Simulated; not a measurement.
**Run report: Ba₆Ti₅BiO₁₈, geometry relaxation (part 1 of 4)**

The run: geometry relaxation of Ba₆Ti₅BiO₁₈ (defect cell, 30 atoms in the cell). Method and program: DFT PBE, scalar-relativistic, plane waves, PAW, spin-polarised.

The structure derives from a Materials Project entry. It belongs to a series of runs on one base structure; here: Bi_Ti, charge +0, atoms relaxed at the host's cell. Figures and captions count atoms from 1; the log counts them from 0 in places.

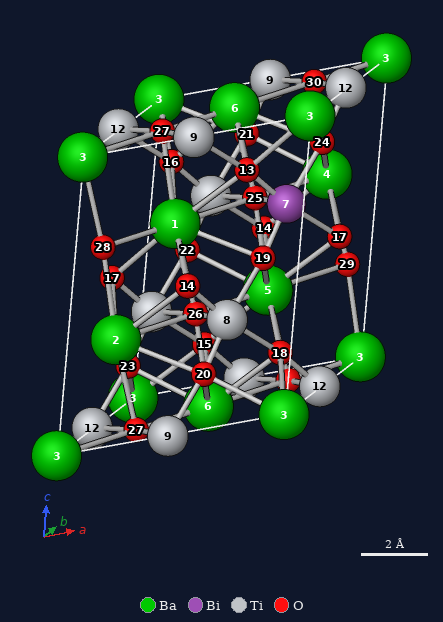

The structure as given in the input (ball-and-stick view of the cell of the calculation, seen slightly off an axis; atoms are numbered from 1 in the order of the input).

**Input**
```yaml
crystal:
  lattice:
    - [3.9725052574, 0.0, -5.830770831]
    - [-3.9725052574, 0.0, -5.830770831]
    - [0.0, 8.6713335263, -2.9153854155]
  atoms:
    - { symbol: Ba, position: [0.329195786, 0.329195786, 0.6666666667] }
    - { symbol: Ba, position: [0.1625291194, 0.1625291194, 0.3333333333] }
    - { symbol: Ba, position: [0.9958624527, 0.9958624527, 0.0] }
    - { symbol: Ba, position: [0.829195786, 0.829195786, 0.6666666667] }
    - { symbol: Ba, position: [0.6625291194, 0.6625291194, 0.3333333333] }
    - { symbol: Ba, position: [0.4958624527, 0.4958624527, 1.0] }
    - { symbol: Bi, position: [0.8211042991, 0.3211042991, 0.6666666667], spin: 0.2 }
    - { symbol: Ti, position: [0.6544376325, 0.1544376325, 0.3333333333] }
    - { symbol: Ti, position: [0.4877709658, 0.9877709658, 0.0] }
    - { symbol: Ti, position: [0.3211042991, 0.8211042991, 0.6666666667] }
    - { symbol: Ti, position: [0.1544376325, 0.6544376325, 0.3333333333] }
    - { symbol: Ti, position: [0.9877709658, 0.4877709658, 0.0] }
    - { symbol: O, position: [0.6772869823, 0.1772869823, 0.82774156], spin: 0.2 }
    - { symbol: O, position: [0.5106203157, 0.0106203157, 0.4944082266] }
    - { symbol: O, position: [0.343953649, 0.843953649, 0.1610748933] }
    - { symbol: O, position: [0.1772869823, 0.6772869823, 0.82774156] }
    - { symbol: O, position: [0.0106203157, 0.5106203157, 0.4944082266] }
    - { symbol: O, position: [0.843953649, 0.343953649, 0.1610748933] }
    - { symbol: O, position: [0.757824429, 0.257824429, 0.5055917734], spin: 0.2 }
    - { symbol: O, position: [0.5911577623, 0.0911577623, 0.17225844] }
    - { symbol: O, position: [0.4244910956, 0.9244910956, 0.8389251067] }
    - { symbol: O, position: [0.257824429, 0.757824429, 0.5055917734] }
    - { symbol: O, position: [0.0911577623, 0.5911577623, 0.17225844] }
    - { symbol: O, position: [0.9244910956, 0.4244910956, 0.8389251067] }
    - { symbol: O, position: [0.5913051702, 0.5913051702, 0.6666666667], spin: 0.2 }
    - { symbol: O, position: [0.4246385035, 0.4246385035, 0.3333333333] }
    - { symbol: O, position: [0.2579718369, 0.2579718369, 1.0] }
    - { symbol: O, position: [0.0913051702, 0.0913051702, 0.6666666667], spin: 0.2 }
    - { symbol: O, position: [0.9246385035, 0.9246385035, 0.3333333333] }
    - { symbol: O, position: [0.7579718369, 0.7579718369, 1.0] }
  host:
    lattice:
      - [3.9725052574, 0.0, 0.0]
      - [0.0, 2.8904445088, 2.9153854155]
      - [0.0, -2.8904445088, 2.9153854155]
    atoms:
      - { symbol: Ba, position: [0.0, 0.0082750946, 0.0082750946] }
      - { symbol: Ti, position: [0.5, 0.5244580684, 0.5244580684] }
      - { symbol: O, position: [0.5, 0.9731675953, 0.4899429154] }
      - { symbol: O, position: [0.5, 0.4899429154, 0.9731675953] }
      - { symbol: O, position: [0.0, 0.4840563263, 0.4840563263] }
basis:
  ecutwfc: 420
  xc_grid: 2
kpoints:
  mp_grid: { grid: [2, 2, 2], shift: [0.5, 0.5, 0.5] }
hamiltonian:
  xc: pbe
scf:
  occupations: { method: gaussian, width: 0.02 }
  lower_state_search: "off"
output:
  forces: true
  stress: false
  eigenvalues: true
  populations: true
  charged_corrections: { defect_position: [0.8211043, 0.3211043, 0.66666667] }
magnetization:
  spin_polarized: true
relax:
  adjacent_minimum: "off"
  f_tol: 0.03
  max_steps: 40
```

Run as:
```bash
dft run input.yaml --threads 8 --pin off --max-ram 16384MiB --backend cpu --events-out ev --progress --plain --runs-dir out
```

**Log**
```
Engine: dft, aarch64-unknown-linux-gnu
Pseudopotentials: kind: paw
Pseudopotential: Ba, paw, valence charge 10, recommended cutoff 420 eV (normal), Ba.paw
Pseudopotential: Bi, paw, valence charge 15, recommended cutoff 420 eV (normal), Bi.paw
Pseudopotential: Ti, paw, valence charge 12, recommended cutoff 420 eV (normal), Ti.paw
Pseudopotential: O, paw, valence charge 6, recommended cutoff 420 eV (normal), O.paw
Functional definition: PBE
  parameter kappa = 0.804
  parameter beta = 0.06672455060314922
  exchange = pbe_x(kappa = kappa, mu = beta*pi^2/3)
  correlation = pbe_c(beta = beta)
Crystal: 30 atoms, lattice volume = 401.704 Å³
Basis set: ecut = 420 eV, 7865 PW (Γ), exchange–correlation on 96×96×128 points (8 copies of the dense FFT grid, shifted against one another)
Bands: 152, of which v1, the nominal top of the filled ones, is band 122 counted from 1 (121 counted from 0)
Symmetry: 2 space group operations
Space group: Cm (ITA 8), of the structure as read, at distance tolerance 7.4e-5 Å
Magnetic group: BNS 8.32 (UNI 39), of the structure as read, at distance tolerance 7.4e-5 Å
k-points: 3 of 8 (time reversal used)
Non-local potential: Ba, projectors of the file, l = 0: 3, l = 1: 2, l = 2: 2, l = 3: 2
Non-local potential: Bi, projectors of the file, l = 0: 2, l = 1: 2, l = 2: 2, l = 3: 2
Non-local potential: Ti, projectors of the file, l = 0: 3, l = 1: 2, l = 2: 3, l = 3: 1
Non-local potential: O, projectors of the file, l = 0: 2, l = 1: 2, l = 2: 1
PAW form: soft (Blöchl's): semilocal exchange-correlation on the pseudo side does not see the compensation charge
PAW one-centre angular grid: Ba, 194 points (default); XC on 64 Gauss nodes
PAW one-centre angular grid: Bi, 590 points (default); XC on 64 Gauss nodes
PAW one-centre angular grid: Ti, 590 points (default); XC on 64 Gauss nodes
PAW one-centre angular grid: O, 110 points (default); XC on 64 Gauss nodes
Initial density: superposition of atomic densities (chi_scale 0.1, normalization cell, long waves kept (reshape's long-wave potential 0.05 eV rms))
Starting moments: Σ|m| = 1 μB on 5 of 30 sites
Initial wavefunctions: pseudopotential atomic-orbital guess
Functional: x = pbe(κ = 0.804, μ = 0.2195149727645171), c = pbe(β = 0.06672455060314922)
SCF iter   1: F=—  HF=-70847.698340 eV  |F-HF|=—  |Δ(HF+E_count)|=         —  Δρ=2.71e-2 (↑2.71e-2 ↓2.43e-2)  dr2=1.62e1  dr2_m=1.14e-1  M=0.000 μB ∫|m|=0.231 μB  β_m=0.30  ethr=3.10e-3  ⟨swp⟩=6.0  Hψ=3881  notcnv=0  defer=36
preconditioner: auto → Resta (q_TF=auto, 2.509 Å⁻¹)  ε∞=5.4  [insulator: Δε(μ)=0.112 eV  Ē_g=12.261 eV  σ=0.020 eV  W_gap=1.00  n_scr=102 (ndim 8)  ℏωp=25.6 eV  f_vac=0.000  D(μ)=0.01/eV (n_scr^D=0)  ε∞_Penn≈5.4]
spin=Collinear: Resta preconditioning applied to the charge; magnetization (m = ρ↑ − ρ↓) channel mixes plain (no charge-response kernel on spin).
SCF iter   2: F=—  HF=-70845.679873 eV  |F-HF|=—  |Δ(HF+E_count)|=    2.02e0  Δρ=1.82e-2 (↑1.82e-2 ↓1.75e-2)  dr2=7.99e0  dr2_m=6.15e-2  M=0.060 μB ∫|m|=0.172 μB  β_m=0.30  ethr=3.10e-3  ⟨swp⟩=2.0  Hψ=1086  notcnv=0  defer=146
SCF iter   3: F=—  HF=-70844.472681 eV  |F-HF|=—  |Δ(HF+E_count)|=    1.21e0  Δρ=1.04e-2 (↑7.57e-3 ↓1.04e-2)  dr2=1.51e0  dr2_m=3.70e-2  M=0.000 μB ∫|m|=0.126 μB  β_m=0.30  ethr=3.10e-3  ⟨swp⟩=3.2  Hψ=1621  notcnv=0  defer=146
SCF iter   4: F=—  HF=-70844.278604 eV  |F-HF|=—  |Δ(HF+E_count)|=   1.94e-1  Δρ=5.73e-3 (↑5.56e-3 ↓5.73e-3)  dr2=4.03e-1  dr2_m=2.03e-2  M=0.000 μB ∫|m|=0.103 μB  β_m=0.30  ethr=6.20e-4  ⟨swp⟩=3.0  Hψ=1426  notcnv=0  defer=146
SCF iter   5: F=—  HF=-70844.258687 eV  |F-HF|=—  |Δ(HF+E_count)|=   1.99e-2  Δρ=3.22e-3 (↑3.08e-3 ↓3.22e-3)  dr2=9.29e-2  dr2_m=1.15e-2  M=0.000 μB ∫|m|=0.080 μB  β_m=0.30  ethr=1.66e-4  ⟨swp⟩=3.7  Hψ=1454  notcnv=0  defer=146
SCF iter   6: F=—  HF=-70844.264621 eV  |F-HF|=—  |Δ(HF+E_count)|=   5.93e-3  Δρ=1.90e-3 (↑1.82e-3 ↓1.90e-3)  dr2=2.09e-2  dr2_m=6.53e-3  M=0.000 μB ∫|m|=0.063 μB  β_m=0.30  ethr=3.82e-5  ⟨swp⟩=3.0  Hψ=1387  notcnv=0  defer=146
SCF iter   7: F=—  HF=-70844.272077 eV  |F-HF|=—  |Δ(HF+E_count)|=   7.46e-3  Δρ=1.20e-3 (↑1.20e-3 ↓1.06e-3)  dr2=2.78e-3  dr2_m=3.74e-3  M=0.000 μB ∫|m|=0.050 μB  β_m=0.30  ethr=8.59e-6  ⟨swp⟩=2.0  Hψ=1678  notcnv=0  defer=146
Mixer restart at iter 7: flushing history
spin-set hold released at iteration 7 (site moments contracting): the magnetisation degrees of freedom join the quasi-Newton model from the next iteration; the mixer history was flushed
SCF iter   8: F=—  HF=-70844.272819 eV  |F-HF|=—  |Δ(HF+E_count)|=   7.42e-4  Δρ=8.68e-4 (↑8.68e-4 ↓8.28e-4)  dr2=1.22e-3  dr2_m=2.16e-3  M=0.000 μB ∫|m|=0.039 μB  β_m=0.65  ethr=1.14e-6  ⟨swp⟩=2.0  Hψ=1237  notcnv=0  defer=146
SCF iter   9: F=—  HF=-70844.274532 eV  |F-HF|=—  |Δ(HF+E_count)|=   1.71e-3  Δρ=2.98e-4 (↑2.98e-4 ↓2.25e-4)  dr2=8.84e-4  dr2_m=6.92e-5  M=0.000 μB ∫|m|=0.010 μB  β_m=0.58  ethr=5.04e-7  ⟨swp⟩=2.5  Hψ=1536  notcnv=0  defer=146
SCF iter  10: F=—  HF=-70844.274477 eV  |F-HF|=—  |Δ(HF+E_count)|=   5.53e-5  Δρ=8.79e-5 (↑8.79e-5 ↓8.72e-5)  dr2=8.00e-5  dr2_m=1.31e-5  M=-0.000 μB ∫|m|=0.005 μB  β_m=0.63  ethr=3.64e-7  ⟨swp⟩=2.0  Hψ=1303  notcnv=0  defer=146
iter 11 did not close the SCF: its close was put off for a magnetic moment that had not settled (scf_convergence_deferred on its scf_iter line)
SCF iter  11: F=-70844.274486 eV  HF=-70844.274495 eV  |F-HF|=8.33e-6  |Δ(HF+E_count)|=   1.79e-5  Δρ=4.12e-5 (↑2.85e-5 ↓4.12e-5)  dr2=1.50e-5  dr2_m=1.19e-6  M=-0.000 μB ∫|m|=0.002 μB  β_m=0.57  ethr=9.26e-9  ⟨swp⟩=15.5  Hψ=6158  notcnv=0
iter 12 did not close the SCF: its close was put off for a magnetic moment that had not settled (scf_convergence_deferred on its scf_iter line)
SCF iter  12: F=-70844.274496 eV  HF=-70844.274496 eV  |F-HF|=5.50e-7  |Δ(HF+E_count)|=   9.09e-7  Δρ=1.05e-5 (↑1.05e-5 ↓1.02e-5)  dr2=1.12e-6  dr2_m=1.74e-7  M=-0.000 μB ∫|m|=0.001 μB  β_m=0.70  ethr=6.19e-9  ⟨swp⟩=3.5  Hψ=2819  notcnv=0
SCF iter  13: F=-70844.274496 eV  HF=-70844.274497 eV  |F-HF|=2.73e-7  |Δ(HF+E_count)|=   9.21e-7  Δρ=5.92e-6 (↑5.26e-6 ↓5.92e-6)  dr2=5.47e-7  dr2_m=8.96e-9  M=-0.000 μB ∫|m|=0.000 μB  ethr=4.62e-10  ⟨swp⟩=2.0  Hψ=2828  notcnv=0
WARN: the starting moments were not kept: the SCF closed with an absolute magnetisation of 1.6e-4 μB, where they sum to 1 μB in size (5 sites). That is at most 0.1 of that sum. Measured as dr2_m measures the in/out step, that magnetisation stands 1.8e-9 eV from none, at or under the dr2_threshold of 2.3e-5 eV: it is no larger than a step whose dr2_m would equal this threshold. The system may hold no moment; this SCF shows only that its start led to no more than that. To try another start: raise the starting moments (crystal.atoms[].spin, magnetization.per_species, magnetization.initial_magnetization, or on a non-collinear deck that types none of these the spinor_matrix: blocks that start its atoms; where the total moment is fixed, keep their sum and leave initial_magnetization as it is; typed ones take the place of any that the run laid by itself, positive ones on a crystal's lanthanoids without a Hubbard term where scf.initial_density.shell_occupations: [] is typed) or, if the notice of its spin-set hold's release reads "site moments contracting" or "site moments show no strong build", lengthen the hold (scf.mixing.spin_hold: { on: { confirm: 4 } }). Each may lead to a state that holds a moment. A second SCF, from the converged charge density, with the starting moments and any scf.initial_density.shell_occupations laid on it anew, would have followed, and was not run: the deck does not ask for one (magnetization.retry_lost_moments is false, the default). To let it run, set magnetization.retry_lost_moments: true and run the deck again, where that key's refused combinations let it; where memory then withholds it, that run's warning says so.
SCF 1 converged in 13 iterations: F = -70844.274496 eV  dr2 = 5.47e-7
  greatest PAW one-centre occupation: 0.999 electrons in one spin orbital (limit 2), on the Ti atom at site 7 (counted from 0), in its partial waves of l = 0
relax step   1: F+E_penalty+E_count = -70844.27449629 eV  Δ(F+E_penalty+E_count) = +0.000e0 eV  max|allowed force component| = 7.638e0 eV/Å  Δτ_max = 0.0000 Å  (13 SCF iters, dr2 threshold 2.25e-5 eV, accepted)
Initial density: handed on by an earlier stage of this run
Starting moments: Σ|m| = 1 μB on 5 of 30 sites; this step starts from the density that it was given
Initial wavefunctions: those handed on with the density
iter 1 solved again at ethr=1.35e-3 eV; its pass at ethr=3.10e-3 eV (dr2=3.28e0 eV) is discarded
SCF iter   1: F=—  HF=-70846.565183 eV  |F-HF|=—  |Δ(HF+E_count)|=         —  Δρ=1.09e-2 (↑1.08e-2 ↓1.09e-2)  dr2=3.28e0  dr2_m=9.08e-3  M=0.000 μB ∫|m|=0.034 μB  β_m=0.30  ethr=1.35e-3  ⟨swp⟩=1.0  Hψ=4090  notcnv=0  defer=118
preconditioner: auto → Resta (q_TF=auto, 2.509 Å⁻¹)  ε∞=5.5  [insulator: Δε(μ)=0.430 eV  Ē_g=12.084 eV  σ=0.020 eV  W_gap=1.00  n_scr=102 (ndim 8)  ℏωp=25.6 eV  f_vac=0.001  D(μ)=0.00/eV (n_scr^D=0)  ε∞_Penn≈5.5]
spin=Collinear: Resta preconditioning applied to the charge; magnetization (m = ρ↑ − ρ↓) channel mixes plain (no charge-response kernel on spin).
SCF iter   2: F=—  HF=-70846.153402 eV  |F-HF|=—  |Δ(HF+E_count)|=   4.12e-1  Δρ=5.57e-3 (↑5.33e-3 ↓5.57e-3)  dr2=8.20e-1  dr2_m=4.99e-3  M=0.000 μB ∫|m|=0.025 μB  β_m=0.39  ethr=1.35e-3  ⟨swp⟩=2.0  Hψ=1002  notcnv=0  defer=118
SCF iter   3: F=—  HF=-70846.012942 eV  |F-HF|=—  |Δ(HF+E_count)|=   1.40e-1  Δρ=2.80e-3 (↑2.71e-3 ↓2.80e-3)  dr2=2.16e-1  dr2_m=1.40e-3  M=0.000 μB ∫|m|=0.014 μB  β_m=0.48  ethr=3.37e-4  ⟨swp⟩=2.3  Hψ=1090  notcnv=0  defer=144
SCF iter   4: F=—  HF=-70845.969163 eV  |F-HF|=—  |Δ(HF+E_count)|=   4.38e-2  Δρ=1.10e-3 (↑1.10e-3 ↓1.07e-3)  dr2=2.40e-2  dr2_m=6.52e-5  M=0.000 μB ∫|m|=0.003 μB  β_m=0.46  ethr=8.90e-5  ⟨swp⟩=2.0  Hψ=1242  notcnv=0  defer=144
SCF iter   5: F=—  HF=-70845.965595 eV  |F-HF|=—  |Δ(HF+E_count)|=   3.57e-3  Δρ=4.70e-4 (↑4.70e-4 ↓4.61e-4)  dr2=3.25e-3  dr2_m=1.55e-6  M=0.000 μB ∫|m|=0.001 μB  β_m=0.65  ethr=9.88e-6  ⟨swp⟩=2.0  Hψ=1266  notcnv=0  defer=144
SCF iter   6: F=—  HF=-70845.965800 eV  |F-HF|=—  |Δ(HF+E_count)|=   2.05e-4  Δρ=2.32e-4 (↑2.31e-4 ↓2.32e-4)  dr2=8.02e-4  dr2_m=5.23e-7  M=0.000 μB ∫|m|=0.000 μB  β_m=0.60  ethr=1.34e-6  ⟨swp⟩=2.0  Hψ=1536  notcnv=0  defer=144
iter 7 did not close the SCF: its close was put off for a magnetic moment that had not settled (scf_convergence_deferred on its scf_iter line)
SCF iter   7: F=-70845.965817 eV  HF=-70845.965806 eV  |F-HF|=1.10e-5  |Δ(HF+E_count)|=   6.36e-6  Δρ=8.37e-5 (↑8.37e-5 ↓8.25e-5)  dr2=8.92e-5  dr2_m=4.56e-7  M=0.000 μB ∫|m|=0.000 μB  β_m=0.64  ethr=4.12e-8  ⟨swp⟩=13.5  Hψ=5721  notcnv=0
SCF iter   8: F=-70845.965848 eV  HF=-70845.965847 eV  |F-HF|=1.31e-6  |Δ(HF+E_count)|=   4.11e-5  Δρ=3.74e-5 (↑3.74e-5 ↓3.61e-5)  dr2=1.98e-5  dr2_m=7.58e-8  M=0.000 μB ∫|m|=0.000 μB  ethr=3.67e-8  ⟨swp⟩=5.3  Hψ=3379  notcnv=0
the starting moments were not kept: the SCF closed with an absolute magnetisation of 1.1e-4 μB, where they sum to 1 μB in size (5 sites). That is at most 0.1 of that sum. Measured as dr2_m measures the in/out step, that magnetisation stands 2.5e-9 eV from none, at or under the dr2_threshold of 1.0e-4 eV: it is no larger than a step whose dr2_m would equal this threshold.
SCF 2 converged in 8 iterations: F = -70845.965848 eV  dr2 = 1.98e-5
[... from here on the iterations of each SCF are left out, up to the last one ...]
relax step   2: F+E_penalty+E_count = -70845.96584838 eV  Δ(F+E_penalty+E_count) = -1.691e0 eV  max|allowed force component| = 2.350e0 eV/Å  Δτ_max = 0.1950 Å  (8 SCF iters, dr2 threshold 1.00e-4 eV, accepted)
[... from here on the SCF iterations and repeated set-up lines of each step are left out, up to the last step ...]
SCF 3 converged in 7 iterations: F = -70846.713405 eV  dr2 = 2.88e-5
relax step   3: F+E_penalty+E_count = -70846.71340513 eV  Δ(F+E_penalty+E_count) = -7.476e-1 eV  max|allowed force component| = 1.114e0 eV/Å  Δτ_max = 0.1719 Å  (7 SCF iters, dr2 threshold 1.00e-4 eV, accepted)
SCF 4 converged in 6 iterations: F = -70846.834013 eV  dr2 = 4.88e-5
relax step   4: F+E_penalty+E_count = -70846.83401296 eV  Δ(F+E_penalty+E_count) = -1.206e-1 eV  max|allowed force component| = 4.829e-1 eV/Å  Δτ_max = 0.1042 Å  (6 SCF iters, dr2 threshold 1.00e-4 eV, accepted)
SCF 5 converged in 8 iterations: F = -70846.555330 eV  dr2 = 9.11e-6
relax step   5: F+E_penalty+E_count = -70846.55532984 eV  Δ(F+E_penalty+E_count) = +2.787e-1 eV  max|allowed force component| = 1.494e0 eV/Å  Δτ_max = 0.1997 Å  (8 SCF iters, dr2 threshold 4.38e-5 eV, rejected (line search))
SCF 6 converged in 11 iterations: F = -70846.909011 eV  dr2 = 5.39e-8
relax step   6: F+E_penalty+E_count = -70846.90901074 eV  Δ(F+E_penalty+E_count) = -7.500e-2 eV  max|allowed force component| = 2.208e-1 eV/Å  Δτ_max = 0.0998 Å  (11 SCF iters, accepted)
SCF 7 converged in 7 iterations: F = -70846.929555 eV  dr2 = 4.42e-7
relax step   7: F+E_penalty+E_count = -70846.92955500 eV  Δ(F+E_penalty+E_count) = -2.054e-2 eV  max|allowed force component| = 7.298e-2 eV/Å  Δτ_max = 0.0468 Å  (7 SCF iters, dr2 threshold 9.16e-6 eV, accepted)
SCF iter   1: F=—  HF=-70846.930736 eV  |F-HF|=—  |Δ(HF+E_count)|=         —  Δρ=3.22e-4 (↑3.22e-4 ↓2.89e-4)  dr2=1.34e-3  dr2_m=2.71e-5  M=0.000 μB ∫|m|=0.002 μB  β_m=0.30  ethr=3.66e-6  ⟨swp⟩=2.0  Hψ=1678  notcnv=0  defer=146
preconditioner: auto → Resta (q_TF=auto, 2.509 Å⁻¹)  ε∞=5.0  [insulator: Δε(μ)=0.427 eV  Ē_g=13.156 eV  σ=0.020 eV  W_gap=1.00  n_scr=102 (ndim 8)  ℏωp=26.4 eV  f_vac=0.000  D(μ)=0.00/eV (n_scr^D=0)  ε∞_Penn≈5.0]
spin=Collinear: Resta preconditioning applied to the charge; magnetization (m = ρ↑ − ρ↓) channel mixes plain (no charge-response kernel on spin).
SCF iter   2: F=—  HF=-70846.930602 eV  |F-HF|=—  |Δ(HF+E_count)|=   1.34e-4  Δρ=2.14e-4 (↑2.14e-4 ↓1.91e-4)  dr2=4.87e-4  dr2_m=1.48e-5  M=0.000 μB ∫|m|=0.001 μB  β_m=0.49  ethr=5.50e-7  ⟨swp⟩=1.0  Hψ=1050  notcnv=0  defer=146
SCF iter   3: F=—  HF=-70846.930550 eV  |F-HF|=—  |Δ(HF+E_count)|=   5.27e-5  Δρ=8.70e-5 (↑8.70e-5 ↓8.06e-5)  dr2=1.10e-4  dr2_m=2.13e-6  M=0.000 μB ∫|m|=0.000 μB  β_m=0.51  ethr=2.00e-7  ⟨swp⟩=2.2  Hψ=1352  notcnv=0  defer=146
SCF iter   4: F=—  HF=-70846.930536 eV  |F-HF|=—  |Δ(HF+E_count)|=   1.36e-5  Δρ=2.23e-5 (↑2.22e-5 ↓2.23e-5)  dr2=8.71e-6  dr2_m=2.63e-8  M=0.000 μB ∫|m|=0.000 μB  β_m=0.54  ethr=4.54e-8  ⟨swp⟩=2.0  Hψ=1202  notcnv=0  defer=146
SCF iter   5: F=—  HF=-70846.931086 eV  |F-HF|=—  |Δ(HF+E_count)|=   5.50e-4  Δρ=1.20e-5 (↑1.20e-5 ↓1.18e-5)  dr2=1.95e-6  dr2_m=2.73e-9  M=0.000 μB ∫|m|=0.000 μB  β_m=0.60  ethr=3.58e-9  ⟨swp⟩=2.0  Hψ=1226  notcnv=0  defer=146
SCF iter   6: F=—  HF=-70846.931086 eV  |F-HF|=—  |Δ(HF+E_count)|=   1.52e-7  Δρ=4.98e-6 (↑4.97e-6 ↓4.98e-6)  dr2=3.24e-7  dr2_m=2.71e-9  M=0.000 μB ∫|m|=0.000 μB  β_m=0.58  ethr=8.04e-10  ⟨swp⟩=2.0  Hψ=1490  notcnv=0  defer=146
iter 7 did not close the SCF: its close was put off for a magnetic moment that had not settled (scf_convergence_deferred on its scf_iter line)
SCF iter   7: F=-70846.931086 eV  HF=-70846.931086 eV  |F-HF|=2.06e-8  |Δ(HF+E_count)|=   4.15e-8  Δρ=1.92e-6 (↑1.89e-6 ↓1.92e-6)  dr2=3.90e-8  dr2_m=1.03e-9  M=0.000 μB ∫|m|=0.000 μB  β_m=0.72  ethr=4.12e-11  ⟨swp⟩=10.8  Hψ=4115  notcnv=0
SCF iter   8: F=-70846.931086 eV  HF=-70846.931086 eV  |F-HF|=1.58e-8  |Δ(HF+E_count)|=   3.38e-8  Δρ=1.20e-6 (↑1.19e-6 ↓1.20e-6)  dr2=2.29e-8  dr2_m=4.73e-11  M=0.000 μB ∫|m|=0.000 μB  ethr=1.61e-11  ⟨swp⟩=2.0  Hψ=2746  notcnv=0
the starting moments were not kept: the SCF closed with an absolute magnetisation of 2.3e-6 μB, where they sum to 1 μB in size (5 sites). That is at most 0.1 of that sum. Measured as dr2_m measures the in/out step, that magnetisation stands 1.3e-12 eV from none, at or under the dr2_threshold of 1.0e-7 eV: it is no larger than a step whose dr2_m would equal this threshold.
SCF 8 converged in 8 iterations: F = -70846.931086 eV  dr2 = 2.29e-8
relax step   8: F+E_penalty+E_count = -70846.93108633 eV  Δ(F+E_penalty+E_count) = -1.531e-3 eV  max|allowed force component| = 1.463e-2 eV/Å  Δτ_max = 0.0097 Å  (8 SCF iters, accepted)
```

The PBE relaxation behind this (30 atoms in its input) needed 98 s (wall time) on 8 threads of Arm Neoverse V1, with a peak memory of 2 GiB. The machine was shared, and the program was a development build.
